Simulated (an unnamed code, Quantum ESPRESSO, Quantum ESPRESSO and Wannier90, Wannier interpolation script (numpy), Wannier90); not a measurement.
## ZrAu2: intrinsic spin Hall effect

Aim: the intrinsic spin Hall conductivity of ZrAu2 and its change with filling.

Program: Quantum ESPRESSO and Wannier90. Level of theory: PBEsol, plane waves, spinors with spin–orbit coupling; Wannier interpolation. Results are calculated unless marked as measured.

### Step 1. The structure

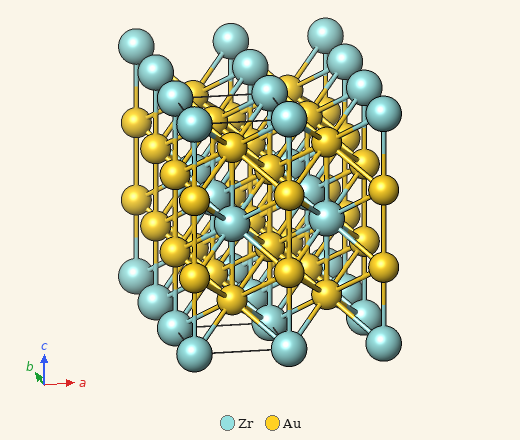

Start, viewed slightly off an axis; zirconium light teal, gold yellow. 2×3×1 cells are drawn. This picture shows the conventional cell, with its axes. Some periodic images of atoms are drawn too.

The cell is taken from the Materials Project. The cell comes from a database of computed structures and need not be a phase that has been made.

### Step 2. The state with spin–orbit coupling

A spin Hall current needs spin–orbit coupling here, so the states are spinors from the start. The run fixes the density and the energy scale for the windows of the Wannier step.

The input, scf.in:

```
&control
  calculation = 'scf', prefix = 'w', outdir = './tmp', pseudo_dir = './pseudo'
/
&system
  ibrav = 0, nat = 3, ntyp = 2
  ecutwfc = 65
  occupations = 'smearing', smearing = 'fd', degauss = 0.003675
  nbnd = 81
  noncolin = .true., lspinorb = .true.
/
&electrons
  conv_thr = 1e-09, mixing_beta = 0.4, mixing_mode = 'plain', electron_maxstep = 100
/
CELL_PARAMETERS angstrom
 -1.78522135 1.78522135 4.41547012
 1.78522135 -1.78522135 4.41547012
 1.78522135 1.78522135 -4.41547012
ATOMIC_SPECIES
 Zr 1.0 Zr.upf
 Au 1.0 Au.upf
ATOMIC_POSITIONS crystal
 Zr 0.00000000 0.00000000 0.00000000
 Au 0.66831812 0.66831812 0.00000000
 Au 0.33168188 0.33168188 0.00000000
K_POINTS automatic
 8 8 8 0 0 0
```

Launch:

```sh
OMP_NUM_THREADS=1 mpirun -n 4 pw.x -nk 4 -in scf.in > scf.out
```

Output:

```text
[excerpt: banner, timings and solver notes left out]
Program PWSCF v.7.5 starts
     bravais-lattice index     =            0
     lattice parameter (alat)  =       9.6117  a.u.
     unit-cell volume          =     379.8549 (a.u.)^3
     number of atoms/cell      =            3
     number of atomic types    =            2
     number of electrons       =        50.00
     number of Kohn-Sham states=           81
     kinetic-energy cutoff     =      65.0000  Ry
     charge density cutoff     =     260.0000  Ry
     scf convergence threshold =      1.0E-09
     mixing beta               =       0.4000
     number of iterations used =            8  plain     mixing
     Exchange-correlation= PBESOL
                           (   1   4  10   8   0   0   0)
     Non magnetic calculation with spin-orbit
     celldm(1)=   9.611706  celldm(2)=   0.000000  celldm(3)=   0.000000
     celldm(4)=   0.000000  celldm(5)=   0.000000  celldm(6)=   0.000000
     crystal axes: (cart. coord. in units of alat)
               a(1) = (  -0.350987   0.350987   0.868111 )
               a(2) = (   0.350987  -0.350987   0.868111 )
               a(3) = (   0.350987   0.350987  -0.868111 )
     reciprocal axes: (cart. coord. in units 2 pi/alat)
               b(1) = (  0.000000  1.424556  0.575963 )
               b(2) = (  1.424556  0.000000  0.575963 )
               b(3) = (  1.424556  1.424556  0.000000 )
     PseudoPot. # 1 for Zr read from file:
     ./pseudo/Zr.upf
     Pseudo is Norm-conserving + core correction, Zval = 12.0
     Generated using ONCVPSP code by D. R. Hamann
     PseudoPot. # 2 for Au read from file:
     ./pseudo/Au.upf
     Pseudo is Norm-conserving + core correction, Zval = 19.0
     Generated using ONCVPSP code by D. R. Hamann
     atomic species   valence    mass     pseudopotential
     Zr               12.00     1.00000     Zr( 1.00)
     Au               19.00     1.00000     Au( 1.00)
     16 Sym. Ops., with inversion, found
   Cartesian axes
     site n.     atom                  positions (alat units)
         1        Zr     tau(   1) = (   0.0000000   0.0000000   0.0000000  )
         2        Au     tau(   2) = (  -0.0000000  -0.0000000   1.1603488  )
         3        Au     tau(   3) = (  -0.0000000  -0.0000000   0.5758735  )
     number of k points=    59  Fermi-Dirac smearing, width (Ry)=  0.0037
                       cart. coord. in units 2pi/alat
        k(    1) = (   0.0000000   0.0000000   0.0000000), wk =   0.0019531
[... cut ...]
   -34.6182 -34.6182 -34.6072 -34.6072 -34.5754 -34.5754 -34.4995 -34.4995
   -30.7128 -30.7128  -9.9517  -9.9517  -8.2196  -8.2196  -8.1447  -8.1447
    11.4826  11.4826  11.8780  11.8780  12.0729  12.0729  12.2678  12.2678
    12.6393  12.6393  13.2701  13.2701  13.8788  13.8788  14.1070  14.1070
    14.9107  14.9107  15.0627  15.0627  15.3712  15.3712  15.6936  15.6936
    18.9340  18.9340  19.8165  19.8165  20.6635  20.6635  20.8030  20.8030
    20.9022  20.9022  22.5852  22.5852  23.6732  23.6732  28.9171  28.9171
    30.1355  30.1355  30.8751  30.8751  31.7181  31.7181  31.9741  31.9741
    32.4339  32.4339  34.0544  34.0544  34.3959  34.3959  34.9750  34.9750
    36.1541
          k =-1.4246-1.4246-0.5760 (  3334 PWs)   bands (ev):
   -87.5219 -87.5219 -87.5163 -87.5163 -51.2019 -51.2019 -51.1809 -51.1809
   -34.6198 -34.6198 -34.5942 -34.5942 -34.5894 -34.5894 -34.4931 -34.4931
   -30.7162 -30.7162  -9.9403  -9.9403  -8.2155  -8.2155  -8.1151  -8.1151
    11.3252  11.3252  11.7368  11.7368  11.8458  11.8458  12.7050  12.7050
    12.7278  12.7278  12.8220  12.8220  13.9290  13.9290  14.2665  14.2665
    14.4502  14.4502  14.8062  14.8062  15.2033  15.2033  15.7340  15.7340
    18.7798  18.7798  20.7762  20.7762  20.9796  20.9796  21.0160  21.0160
    21.5746  21.5746  22.2239  22.2239  23.6700  23.6700  28.0418  28.0418
    28.2231  28.2231  31.5764  31.5764  31.8299  31.8299  32.9154  32.9154
    34.3086  34.3086  34.6340  34.6340  34.9997  34.9998  35.2941  35.2941
    35.9230
     the Fermi energy is    18.9224 ev
!    total energy              =    -691.97158874 Ry
     estimated scf accuracy    <          2.8E-10 Ry
     smearing contrib. (-TS)   =      -0.00110963 Ry
     internal energy E=F+TS    =    -691.97047911 Ry
     The total energy is F=E-TS. E is the sum of the following terms:
     one-electron contribution =    -215.21229112 Ry
     hartree contribution      =     131.78397274 Ry
     xc contribution           =    -120.60422977 Ry
     ewald contribution        =    -487.93793096 Ry
     convergence has been achieved in  10 iterations
     XML data file, charge density, pseudopotentials, collected wavefunctions
     Called by init_run:
     Called by electrons:
     Called by c_bands:
     Called by *egterg:
     Called by h_psi:
                                        0.00s GPU  (     566 calls)
     General routines
     Parallel routines
=------------------------------------------------------------------------------=
   JOB DONE.
=------------------------------------------------------------------------------=
=------------------------------------------------------------------------------=
   JOB DONE.
=------------------------------------------------------------------------------=
```

Run time: 4.9 min. Hardware: 4 MPI ranks of Arm Neoverse V1, shared host; 20 min of CPU time.

Read from the output:

| Property | Result |
| --- | --- |
| Fermi energy | 18.92 eV |

The run, held to time reversal, converged; its Fermi energy lies at 18.92 eV on this program's zero.

### Step 3. States along a path

A path that lies mostly off the mesh serves as the test of the interpolation.

The input, bands.in:

```
&control
  calculation = 'bands', prefix = 'w', outdir = './tmp', pseudo_dir = './pseudo', verbosity = 'low'
/
&system
  ibrav = 0, nat = 3, ntyp = 2
  ecutwfc = 65
  occupations = 'smearing', smearing = 'fd', degauss = 0.003675
  nbnd = 81
  noncolin = .true., lspinorb = .true.
/
&electrons
  conv_thr = 1e-09, mixing_beta = 0.4, mixing_mode = 'plain', electron_maxstep = 100, diago_full_acc = .true.
/
CELL_PARAMETERS angstrom
 -1.78522135 1.78522135 4.41547012
 1.78522135 -1.78522135 4.41547012
 1.78522135 1.78522135 -4.41547012
ATOMIC_SPECIES
 Zr 1.0 Zr.upf
 Au 1.0 Au.upf
ATOMIC_POSITIONS crystal
 Zr 0.00000000 0.00000000 0.00000000
 Au 0.66831812 0.66831812 0.00000000
 Au 0.33168188 0.33168188 0.00000000
K_POINTS crystal_b
6
 0.00000000 0.00000000 0.00000000 10
 0.00000000 -0.00000000 0.50000000 10
 0.25000000 0.25000000 0.25000000 10
 -0.00000000 0.50000000 0.00000000 10
 0.00000000 0.00000000 0.00000000 10
 0.50000000 0.50000000 -0.50000000 10
```

Launch:

```sh
OMP_NUM_THREADS=1 mpirun -n 4 pw.x -nk 4 -in bands.in > bands.out
```

Output:

```text
[excerpt: banner, timings and solver notes left out]
[banner, memory and clock lines left out]
     bravais-lattice index     =            0
     lattice parameter (alat)  =       9.6117  a.u.
     unit-cell volume          =     379.8549 (a.u.)^3
     number of atoms/cell      =            3
     number of atomic types    =            2
     number of electrons       =        50.00
     number of Kohn-Sham states=           81
     kinetic-energy cutoff     =      65.0000  Ry
     charge density cutoff     =     260.0000  Ry
     Exchange-correlation= PBESOL
[...]
12.7277  12.7277  12.8219  12.8219  13.9289  13.9289  14.2664  14.2664
    14.4501  14.4501  14.8061  14.8061  15.2033  15.2033  15.7339  15.7339
    18.7798  18.7798  20.7762  20.7762  20.9796  20.9796  21.0160  21.0160
    21.5746  21.5746  22.2239  22.2239  23.6700  23.6700  28.0418  28.0418
    28.2230  28.2230  31.5764  31.5764  31.8299  31.8299  32.9154  32.9154
    34.3086  34.3086  34.6340  34.6340  34.9997  34.9997  35.2941  35.2941
    35.9230
     XML data file, pseudopotentials, collected wavefunctions
                                        0.00s GPU  (     572 calls)
                                        0.00s GPU  (     572 calls)
```

It took 2.9 min on 4 MPI ranks; 12 min of CPU time.

### Step 4. Non-self-consistent run

This interface needs every point of a uniform mesh, without symmetry, and many empty states for the outer window.

The input, nscf.in:

```
&control
  calculation = 'nscf', prefix = 'w', outdir = './tmp', pseudo_dir = './pseudo', verbosity = 'low'
/
&system
  ibrav = 0, nat = 3, ntyp = 2
  ecutwfc = 65
  occupations = 'smearing', smearing = 'fd', degauss = 0.003675
  nbnd = 134
  noncolin = .true., lspinorb = .true.
  nosym = .true., noinv = .true.
/
&electrons
  conv_thr = 1e-09, mixing_beta = 0.4, mixing_mode = 'plain', electron_maxstep = 100, diago_full_acc = .true.
/
CELL_PARAMETERS angstrom
 -1.78522135 1.78522135 4.41547012
 1.78522135 -1.78522135 4.41547012
 1.78522135 1.78522135 -4.41547012
ATOMIC_SPECIES
 Zr 1.0 Zr.upf
 Au 1.0 Au.upf
ATOMIC_POSITIONS crystal
 Zr 0.00000000 0.00000000 0.00000000
 Au 0.66831812 0.66831812 0.00000000
 Au 0.33168188 0.33168188 0.00000000
K_POINTS crystal
125
 0.0000000000 0.0000000000 0.0000000000 0.00800000
 0.0000000000 0.0000000000 0.2000000000 0.00800000
 0.0000000000 0.0000000000 0.4000000000 0.00800000
 ... (the rest of the uniform mesh)
```

Launch:

```sh
OMP_NUM_THREADS=1 mpirun -n 4 pw.x -nk 4 -in nscf.in > nscf.out
```

Output:

```text
[excerpt: banner, timings and solver notes left out]
[banner, memory and clock lines left out]
     bravais-lattice index     =            0
     lattice parameter (alat)  =       9.6117  a.u.
     unit-cell volume          =     379.8549 (a.u.)^3
     number of atoms/cell      =            3
     number of atomic types    =            2
     number of electrons       =        50.00
     number of Kohn-Sham states=          134
     kinetic-energy cutoff     =      65.0000  Ry
     charge density cutoff     =     260.0000  Ry
[...]
Dense  grid:    26915 G-vectors     FFT dimensions: (  50,  50,  50)
     The potential is recalculated from file :
     ./tmp/w.save/charge-density
     Starting wfcs are   60 randomized atomic wfcs +   74 random wfcs
     Band Structure Calculation
     End of band structure calculation
     Number of k-points >= 100: set verbosity='high' to print the bands.
     the Fermi energy is    18.9079 ev
     (compare with:    18.9224 eV, computed in scf)
     XML data file, pseudopotentials, collected wavefunctions
                                        0.00s GPU  (    1183 calls)
                                        0.00s GPU  (    1183 calls)
```

Wall time 15 min (4 MPI ranks).

### Step 5. Overlaps, projections and spin matrices

Overlaps between neighbouring points give spreads and the position operator; the spin matrices serve the spin current.

The input, pw2wan.in:

```
&inputpp
  outdir = './tmp', prefix = 'w', seedname = 'w'
  write_mmn = .true., write_amn = .true., write_spn = .true., spn_formatted = .true.
/
```

Launch:

```sh
OMP_NUM_THREADS=1 mpirun -n 4 pw2wannier90.x -in pw2wan.in > pw2wannier90.out
```

Output:

```text
[excerpt: banner, timings and solver notes left out]
[banner, memory and clock lines left out]
     Reading nscf_save data
     ./tmp/w.save/
     IMPORTANT: XC functional enforced from input :
     Exchange-correlation= PBESOL
                           (   1   4  10   8   0   0   0)
     Any further DFT definition will be discarded
     Please, verify this is what you really want
     Reading collected, re-writing distributed wavefunctions
      Spin CASE ( non-collinear )
  Wannier mode is: standalone
  -----------------
  *** Reading nnkp
  -----------------
[...]
0.000000    0.000000    0.000000  1  1  1    1.000000
[... cut ...]
  *** Compute  A projections
  Number of local k points =      125
  AMN calculated
  ---------------
  *** Compute  M
  ---------------
  Number of local k points =      125
  MMN calculated
  ------------------
  *** Compute  Spin
  ------------------
  Number of local k points =      125
  SPIN calculated
  *** Orbital terms are not computed
  *** SHC terms are not computed
  ----------------
  *** Write bands
  ----------------
  *** Plot info is not printed
  *** Parity info is not printed
  ------------
  *** Stop pp
  ------------
     Internal routines:
     Internal routines:
```

Elapsed: 2.8 min, on 4 MPI ranks; 11 min of CPU time.

### Step 6. A variant

This run tests a mistake that is easy to make.

The input, w.win:

```
num_wann = 54
num_bands = 110
exclude_bands = 1-24
dis_win_max = 19.92
dis_froz_max = 18.92
dis_num_iter = 100
dis_conv_tol = 1e-7
dis_mix_ratio = 0.8
num_iter = 0
conv_tol = 1e-6
conv_window = 4
num_print_cycles = 50
guiding_centres = true
spinors = true
spn_formatted = true
write_u_matrices = true
begin projections
f=0.000000,0.000000,0.000000:s;p;d
f=0.668318,0.668318,0.000000:s;p;d
f=0.331682,0.331682,0.000000:s;p;d
end projections
begin unit_cell_cart
ang
 -1.78522135 1.78522135 4.41547012
 1.78522135 -1.78522135 4.41547012
 1.78522135 1.78522135 -4.41547012
end unit_cell_cart
begin atoms_frac
Zr 0.00000000 0.00000000 0.00000000
Au 0.66831812 0.66831812 0.00000000
Au 0.33168188 0.33168188 0.00000000
end atoms_frac
mp_grid = 5 5 5
begin kpoints
 0.0000000000 0.0000000000 0.0000000000
 0.0000000000 0.0000000000 0.2000000000
 0.0000000000 0.0000000000 0.4000000000
 ... (the rest of the uniform mesh)
end kpoints
```

Launch:

```sh
OMP_NUM_THREADS=1 wannier90.x w > wannier90_bad.out
```

Output:

```text
[excerpt: banners, tables of k-points and intermediate centres left out]
                                    SYSTEM
                                    ------
                              Lattice Vectors (Ang)
                    a_1    -1.785221   1.785221   4.415470
                    a_2     1.785221  -1.785221   4.415470
                    a_3     1.785221   1.785221  -4.415470
                   Unit Cell Volume:      56.28868  (Ang^3)
                        Reciprocal-Space Vectors (Ang^-1)
                    b_1     0.000000   1.759778   0.711497
                    b_2     1.759778   0.000000   0.711497
                    b_3     1.759778   1.759778   0.000000
 *----------------------------------------------------------------------------*
 |   Site       Fractional Coordinate          Cartesian Coordinate (Ang)     |
 +----------------------------------------------------------------------------+
 | zr   1   0.00000   0.00000   0.00000   |    0.00000   0.00000   0.00000    |
 | au   1   0.66832   0.66832   0.00000   |    0.00000  -0.00000   5.90188    |
 | au   2   0.33168   0.33168   0.00000   |   -0.00000   0.00000   2.92906    |
 *----------------------------------------------------------------------------*
                                ------------
[... cut ...]
 +----------------------------------------------------------------------------+
 |                    Distance to Nearest-Neighbour Shells                    |
 |                    ------------------------------------                    |
 |          Shell             Distance (Ang^-1)          Multiplicity         |
 |          -----             -----------------          ------------         |
 +----------------------------------------------------------------------------+
 | The b-vectors are chosen automatically                                     |
 | The following shells are used:                       1,  2                 |
 +----------------------------------------------------------------------------+
 |                        Shell   # Nearest-Neighbours                        |
 |                        -----   --------------------                        |
 |                          1               2                                 |
 |                          2               8                                 |
 +----------------------------------------------------------------------------+
 | Completeness relation is fully satisfied [Eq. (B1), PRB 56, 12847 (1997)]  |
 +----------------------------------------------------------------------------+
 |                  b_k Vectors (Ang^-1) and Weights (Ang^2)                  |
 |                  ----------------------------------------                  |
 |            No.         b_k(x)      b_k(y)      b_k(z)        w_b           |
 |            ---        --------------------------------     --------        |
 +----------------------------------------------------------------------------+
 |                           b_k Directions (Ang^-1)                          |
 |                           -----------------------                          |
 |            No.           x           y           z                         |
 |            ---        --------------------------------                     |
 +----------------------------------------------------------------------------+
 Starting a new Wannier90 calculation ...
 Reading overlaps from w.mmn
 Reading projections from w.amn
 *------------------------------- DISENTANGLE --------------------------------*
 +----------------------------------------------------------------------------+
 |                              Energy  Windows                               |
 |                              ---------------                               |
 |                   Outer:    9.63973  to   19.92000  (eV)                   |
 |                   Inner:    9.63973  to   18.92000  (eV)                   |
 +----------------------------------------------------------------------------+
 Error at k-point    1 ndimwin 30 num_wann 54
 Exiting.......
 dis_windows: Energy window contains fewer states than number of target WFs
 (rank: 0)
```

The program refused the input before any cycle.

The program's message: “dis_windows: Energy window contains fewer states than number of target WFs”

The fault put into the input: an outer window too narrow for the functions.

The subspace is picked from the outer window, which must hold at least as many states as functions at every k-point. Its top has to go up.

[end of part 1 of 3]

[Logs and program files are shortened in this print: banners, set-up blocks, solver, clock and traceback lines can be left out without a mark of their own.]

[Logs are printed without paths, hosts, clocks, repeated set-up lines and the standing remarks that a program may print on its own settings, such as how far it seeks lower states.]

[Hosts, paths, dates, database ids (printed as entryN), source tags and the programs' standing remarks are cut or masked in the printed files.]

[Where a cell is said to come from a database of computed structures, the database is the Materials Project.]

[Lattice constants of own cells that a recipe calls measured were typed without a cited source.]
